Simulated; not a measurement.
# The substitutional impurity Se_O in Al2O3 (R-3c) at charge +1, part 2 of 2

One charge state (+1) of a substitutional impurity in Al2O3 (R-3c), run in a cell of 80 host atoms with 1 O taken out and 1 Se put in.

Plane-wave PAW DFT, PBEsol; relaxation and single points of a defect supercell at fixed charge in a uniform background.

So far: Starting point; Geometry, PBEsol.

## 2. Geometry, PBEsol (continued)

Level of this step: plane-wave PAW DFT, PBEsol; relaxation of all atoms of a defect supercell at fixed charge in a uniform background; PAW set soft_1.

Relaxation path:

```tsv
step	energy less that of the first step (eV)	largest force component (eV/Å)
1	0.0000	14.3077
2	-5.8334	5.6028
3	-8.5309	1.1500
4	-8.6236	0.6790
5	-8.7780	0.1349
6	-8.7827	0.0879
7	-8.7840	0.0123
8	-8.7840	0.0123
```

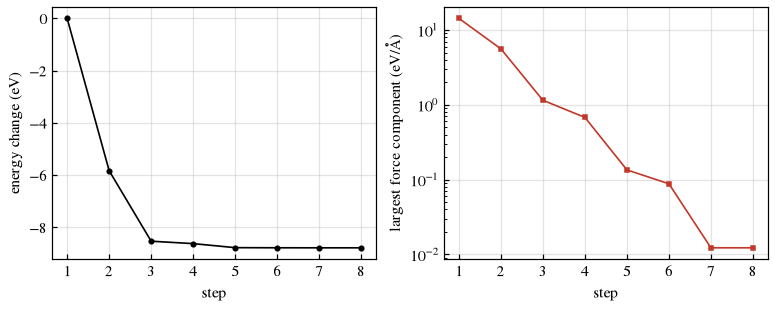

Energy and largest force along the relaxation.

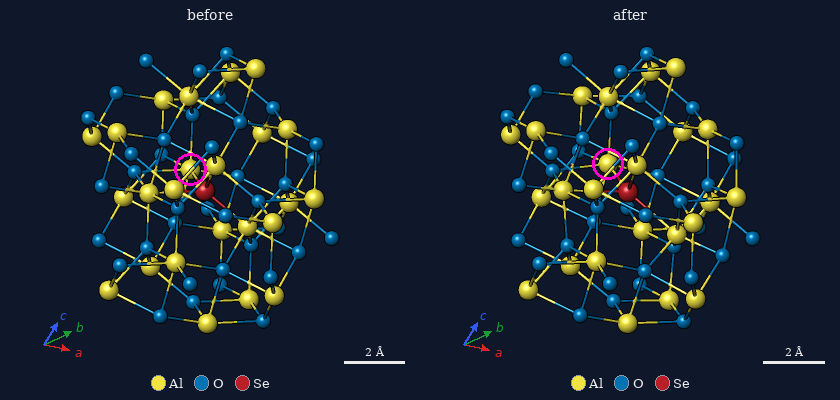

Before and after: the atoms that start within 5 Å of the centre. Al2, which moves most, is ringed if it is among them.

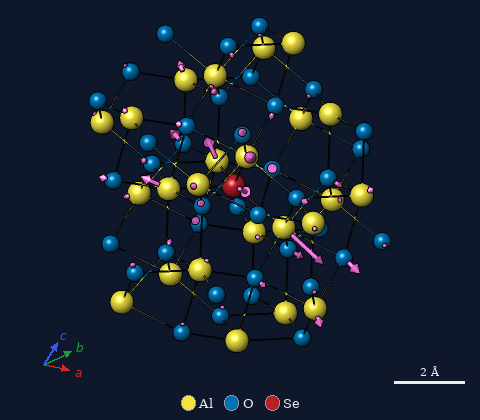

Displacements in the relaxation from the typed sites near the centre, exaggerated, the mean shift taken out; the longest in the cell stands for 0.41 Å.

The atoms that moved most (Å, from the sites as typed, ahead of the random displacement, the mean shift of all atoms taken out):

```tsv
atom	dx	dy	dz	length
Al2	-0.380	0.035	-0.157	0.412
Al41	0.159	0.343	0.160	0.410
Se49	-0.108	0.187	-0.002	0.216
Al53	-0.008	-0.172	-0.111	0.205
Al54	0.154	-0.080	0.109	0.205
O25	-0.138	-0.058	-0.088	0.174
O7	0.119	0.091	0.088	0.174
Al33	-0.103	-0.068	-0.015	0.125
```

The largest force component ends at 0.0123 eV/Å, within the tolerance of 0.02 eV/Å. The energy fell by 8.78 eV, counted from the randomly displaced start.

Neighbours of Se49 at the end:

```tsv
atom	distance (Å)
Al2	2.170
Al41	2.171
Al53	2.322
Al54	2.323
O47	2.678
O65	2.682
O57	2.733
O45	2.734
O18	2.751
O58	2.753
O16	2.775
O80	2.776
O50	2.789
O26	2.791
```

## 3. Single point

The relaxed structure is kept and the sampling changed to a 2×2×2 shifted mesh. This run also reports how far each state near the gap is spread, and the spin density at the nuclei.

The sampling is now a 2×2×2 shifted mesh.

qp1_M1.point/input.yaml reads:

```yaml
crystal:
  checkpoint: "../qp1_M1.relax.run"
  host: checkpoint
total_charge: 1
basis:
  ecutwfc: 420
  xc_grid: 2
hamiltonian:
  xc: pbesol
  pseudopotentials: { kind: paw, paw: { folder: soft_1 }, xc_functional: pbe }
kpoints:
  mp_grid: { grid: [2, 2, 2], shift: [0.5, 0.5, 0.5] }
magnetization:
  spin_polarized: true
  initial_magnetization: 1
  spin_locking: { lock_magnetization: hard }
scf:
  occupations: { method: fermi_dirac, width: 0.01 }
  max_iter: 60
output:
  forces: true
  eigenvalues: true
  charged_corrections:
    epsilon: [3.29, 3.29, 3.26]
    static_epsilon: [9.66, 9.66, 11.75]
    defect_position: [0.625, 0.277916, 0.472084]
  eigenstates: { localisation: true }
  populations: true
  efg: {}
checkpoint:
  read: "../qp1_M1.relax.run"
  write: "../qp1_M1.point.run"
  compress: false
  write_wavefunctions: false
  write_every: 100000
```

Launch:

```console
dft run input.yaml --threads 4 --pin off --max-ram 7536MiB --backend cpu --events-out ev --progress --plain --runs-dir out
```

Numbers of over 12 decimals in the logs are rounded to 6 here.

What it wrote:

```text
[...]
crystal.checkpoint: the structure is that of <dir>, a `relax` run, at its step 8: its result, under pbesol at a charge of 1 e; 80 atoms read, 0 with a starting moment; crystal.structure_sha256 for this input is
[...]
Crystal: 80 atoms, lattice volume = 684.717 Å³
Basis set: ecut = 420 eV, 13355 PW (Γ), exchange–correlation on 144×144×144 points (8 copies of the dense FFT grid, shifted against one another)
Bands: 277, of which v1, the nominal top of the filled ones, is band 197 counted from 1 (196 counted from 0)
Symmetry: 1 space group operations
[...]
k-points: 4 of 8 (time reversal used)
[...]
Starting moments: Σ|m| = 1 μB on 80 of 80 sites; this step starts from the density that it was given
[...]
SCF iter   7: F=-48697.503456 eV  HF=-48697.503456 eV  |F-HF|=1.25e-9  |Δ(HF+E_count)|=   4.28e-9  Δρ=6.20e-7 (↑5.44e-7 ↓6.20e-7)  dr2=7.42e-9  dr2_m=1.86e-10  M=1.000 μB ∫|m|=1.077 μB  ethr=1.62e-11  ⟨swp⟩=3.5  Hψ=5844  notcnv=0
SCF 1 converged in 7 iterations: F = -48697.503456 eV  dr2 = 7.42e-9
[...]
SCF converged after 7 iterations
Stability checked in part: among states of this total moment the steps that led to this state did not find it unstable. No probe was made; neither looks for a lower state of another moment (fixed_total_moment; see scf.lower_state_search)
Magnetization: 1.0000 μB (197.0000 up, 196.0000 down)
Absolute magnetization: 1.0704 μB (∫|ρ↑−ρ↓|, with the PAW one-centre terms)
[...]
Per-site moments (μB) at R_I (Å): [(4.3088934357553796e-5, 0.755074), (-0.00103436, 0.723772), (5.681904776335509e-6, 0.765752), [... 77 left out ...]
Free energy (F): -48697.503456 eV
[...]
Internal energy: -48697.503456 eV  (E = F + TS)
E sigma→0 (E₀):  -48697.503456 eV
Fermi energy:    9.183983 (↑ 11.544803, ↓ 9.169491) eV
[...]
--- Forces (eV/Å), atoms counted from 1 ---
  atom   1  Al    -0.00260814    -0.00386872    -0.00051331
  atom   2  Al    -0.01748869    -0.01237670     0.00000320
  [... 13 atoms left out ...]
  atom  16  O      0.01059118    -0.00320505    -0.00255120
  [... 24 atoms left out ...]
  atom  41  Al     0.01987437     0.01334030    -0.01119698
  [... 3 atoms left out ...]
  atom  45  O     -0.00321617     0.00115359     0.00179567
  [... 3 atoms left out ...]
  atom  49  Se    -0.00634443     0.02388023     0.00148056
  [... 3 atoms left out ...]
  atom  53  Al     0.00157229    -0.01704473     0.00580462
  atom  54  Al     0.00692893    -0.01418354    -0.00157161
  [... 2 atoms left out ...]
  atom  57  O     -0.00174391     0.00189945     0.00245846
  atom  58  O     -0.01771662     0.01259021    -0.00890721
  [... 21 atoms left out ...]
  atom  80  O     -0.00903172    -0.00368704    -0.00014024
  max |Σ_I F_I| component: 2.77e-6 eV/Å
--- PAW observables at the nuclei: V_zz in 10²¹ V/m², potentials from the cell's mean, atoms counted from 1 ---
  [... 2 lines on atoms farther from the defect left out ...]
  atom   2  Al V_zz =    -3.142828   η = 0.5782   by run symmetry: allowed
            electrostatic potential = -1232.409453 V   contact ρ = 10083.013294 e/Å³   contact ρ_s (e/Å³): all electrons -0.074229, valence -0.075392
  [... 26 lines on atoms farther from the defect left out ...]
  atom  16  O  V_zz =    +3.284047   η = 0.7332   by run symmetry: allowed
[...]
atom  41  Al V_zz =    -3.125398   η = 0.5684   by run symmetry: allowed
[...]
atom  45  O  V_zz =    -3.079900   η = 0.7646   by run symmetry: allowed
[...]
atom  49  Se V_zz =   +50.294984   η = 0.0314   by run symmetry: allowed
[...]
atom  53  Al V_zz =    -2.086100   η = 0.7087   by run symmetry: allowed
[...]
atom  54  Al V_zz =    -2.059831   η = 0.7193   by run symmetry: allowed
[...]
atom  57  O  V_zz =    -3.092460   η = 0.7674   by run symmetry: allowed
[...]
atom  58  O  V_zz =    -3.766080   η = 0.6813   by run symmetry: allowed
[...]
atom  80  O  V_zz =    +3.294235   η = 0.7238   by run symmetry: allowed
[...]
F Makov-Payne    = n/a  (the rows are of the electrons' constant alone; dft place-levels tells what screens the charge)
[...]
--- Band table (eV; the first three rows and the last of 8) ---
[...]
[... further k-points left out ...]
--- Löwdin populations: 80 sites ---
  site symbol       q [e]    m [muB]
     0     Al      1.7306    -0.0007
     1     Al      1.8587    -0.0053
  [... 13 atoms left out ...]
    15      O      6.7737     0.0018
  [... 24 atoms left out ...]
    40     Al      1.8591    -0.0052
  [... 3 atoms left out ...]
    44      O      6.7432     0.0771
  [... 3 atoms left out ...]
    48     Se     15.8316     0.5925
  [... 3 atoms left out ...]
    52     Al      1.8133     0.0118
    53     Al      1.8129     0.0124
  [... 2 atoms left out ...]
    56      O      6.7427     0.0785
    57      O      6.7678     0.0195
  [... 21 atoms left out ...]
    79      O      6.7738     0.0014
  spilling = 0.007766 (of n_electrons = 393.000000)
```

Elapsed: 2.4 min, on 4 threads of Arm Neoverse V1, shared host; peak memory 4.1 GiB; 9.3 min of CPU time.

In the SCF lines HF is the Harris–Foulkes energy and dr2 the Hartree energy of the density residual, in eV; the loop may stop once dr2 is under the threshold and the program's other checks hold. Hψ counts applications of the Hamiltonian.

Under PBEsol at a 2×2×2 shifted mesh the largest force component on this structure is 0.02 eV/Å.

From eigenstates.tsv, first k-point; energies on the run's zero. The participation number counts the atoms that a state is spread over, of 80; bands count from 0.

```tsv
spin	band	energy (eV)	occupation	participation	largest share on	share
down	190	7.545	1.00	30.8	O56	0.07
down	191	7.605	1.00	36.0	O18	0.06
down	192	7.677	1.00	39.9	O10	0.05
down	193	7.709	1.00	47.0	O80	0.04
down	194	8.409	1.00	9.1	Se49	0.28
down	195	8.842	1.00	7.0	Se49	0.34
down	196	9.513	0.00	4.0	Se49	0.48
down	197	14.226	0.00	78.6	O25	0.02
down	198	15.654	0.00	76.9	O25	0.02
down	199	16.113	0.00	16.7	Se49	0.14
down	200	16.341	0.00	21.6	Se49	0.14
up	191	7.590	1.00	36.4	O18	0.06
up	192	7.668	1.00	39.0	O10	0.05
up	193	7.696	1.00	46.7	O80	0.04
up	194	8.292	1.00	9.8	Se49	0.27
up	195	8.691	1.00	7.5	Se49	0.32
up	196	8.863	1.00	4.7	Se49	0.43
up	197	14.216	0.00	78.6	O25	0.02
up	198	15.640	0.00	76.7	O25	0.02
up	199	15.987	0.00	14.7	Se49	0.15
up	200	16.273	0.00	20.1	Se49	0.14
up	201	16.512	0.00	50.9	Se49	0.05
```

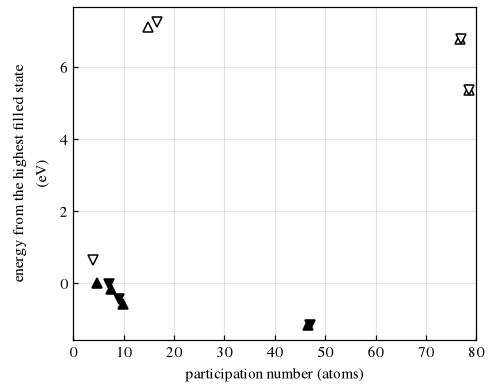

States next to the filling edge at the first k-point: energy against spread. Filled marks are occupied, open marks empty; triangles up and down are the spins.

Under PBEsol at the first k-point of a 2×2×2 shifted mesh, the highest filled state is spin up, spread over 5 of 80 atoms, and the lowest empty one, 0.65 eV above it, is spin down, spread over 4 of 80 atoms.

Valence electrons by atom (Löwdin), nearest atoms first, with the excess over far atoms of the same element, which can also hold differences between inequivalent host sites (the log counts sites from 0):

```tsv
atom	distance from the centre (Å)	electrons	excess
Se49	0.22	15.832	-
Al54	2.15	1.813	0.078
Al53	2.16	1.813	0.078
Al41	2.27	1.859	0.124
Al2	2.28	1.859	0.124
O16	2.58	6.774	0.004
O80	2.58	6.774	0.004
O57	2.66	6.743	-0.027
```

The largest moments in the atoms' spheres: Se49 0.28, O57 0.07, O45 0.07, O47 0.05, O65 0.05, O58 0.02 μB.

Isotropic hyperfine couplings from the contact spin densities (Fermi contact term with core polarisation, no dipolar part), the largest:

```tsv
atom	isotope	distance from the centre (Å)	contact spin density (e/Å³)	A (MHz)
Se49	77Se	0.22	0.256	32.5
O57	17O	2.66	0.277	-24.9
O45	17O	2.67	0.273	-24.5
Al54	27Al	2.15	0.0835	14.4
Al53	27Al	2.16	0.0801	13.8
Al2	27Al	2.28	-0.0742	-12.8
Al41	27Al	2.27	-0.0739	-12.8
O47	17O	2.81	0.102	-9.2
O65	17O	2.80	0.0966	-8.7
Al12	27Al	4.68	0.0424	7.3
```

## 4. Summary of results

| Quantity | Value |
| --- | --- |
| charge | +1 |
| total moment | 1.00 μB, locked in the input |
| energy gained in the first finished relaxation of this state as set up | 8.78 eV, from the randomly displaced start |
| largest displacement from the ideal sites | 0.41 Å |
| neighbours of Se49 | Al 2.17, Al 2.17, Al 2.32, Al 2.32, O 2.68, O 2.68, O 2.73, O 2.73 Å |
| correction by place-levels, image charge and alignment (PBEsol) | 0.49 eV |
| move of Se49 off its site | 0.22 Å |
| highest filled state at the first k-point | spin up, spread over 5 of 80 atoms |
| lowest empty state at the first k-point | 0.65 eV above it, spin down, spread over 4 of 80 atoms |
| largest moment in an atom's sphere | 0.28 μB on Se49 |
| largest contact hyperfine coupling | 33 MHz (77Se, Se49) |

At charge +1 the cell relaxes by 8.78 eV from its start (a figure that depends in part on that start) in its first finished relaxation; after the last one (PBEsol) atoms stand up to 0.41 Å from the ideal sites; at the first k-point the highest filled state is spread over 5 of 80 atoms and the lowest empty one lies 0.65 eV above it. place-levels (PBEsol) holds charge +1 at 1 μB, and puts (+1/0) at 1.45 eV above the valence top, with a gap of 6.04 eV. The energy fell by 8.784 eV from the randomly displaced start; against the sites as typed, Al2 ends farthest off, by 0.41 Å, once the mean shift is taken out. Against a neutral run at the same places, place-levels reads the difference in charge as narrow (0.96 Å where it is widest against the cell, wide from 1.36 Å); the carrier so read can be that of either run. What this leaves open: PBEsol makes the gap too small and tends to spread out bound carriers.

[Logs are printed without paths, hosts, clocks, repeated set-up lines and the standing remarks that a program may print on its own settings, such as how far it seeks lower states.]

[Hosts, paths, dates, database ids (printed as entryN), source tags and the programs' standing remarks are cut or masked in the printed files.]

[A defect's name tells the site on which it was built; relaxed atoms can leave that site.]

[For some hosts the program warned that the k-mesh of the response run may be too coarse for force constants and the static dielectric constant; such warnings are not shown here.]
